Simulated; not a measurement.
# Mo on the B site in BP: how the atoms around it move

Mo on the B site in BP, a crystal with space group F4̄3m: charge state −1, in a supercell of 54 atoms whose total spin moment was set to 2 μB. The atoms were relaxed with r²SCAN.

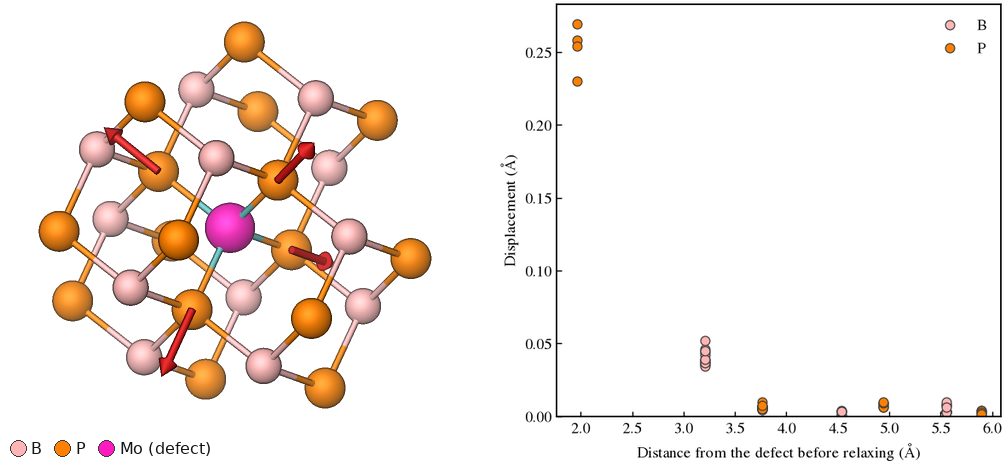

Left: the surroundings of the defect before relaxing, with arrows 6 times as long as the displacements. Right: how far each other atom moves.

The nearest neighbours of the Mo atom are four P. Their distance from it grows from 1.96 to 2.22 Å on average. The largest displacement of another atom is 0.27 Å; beyond 4.8 Å, half the shortest distance between a defect and its periodic image, no atom moves by more than 0.01 Å.

Cost of the run (relaxation of atoms, r2SCAN, spin-polarised, B26MoP27, 54 atoms, charge -1, k-mesh 2×2×2, cutoff 500 eV): 6.1 min of wall time on 4 threads of Arm Neoverse V1, shared host.
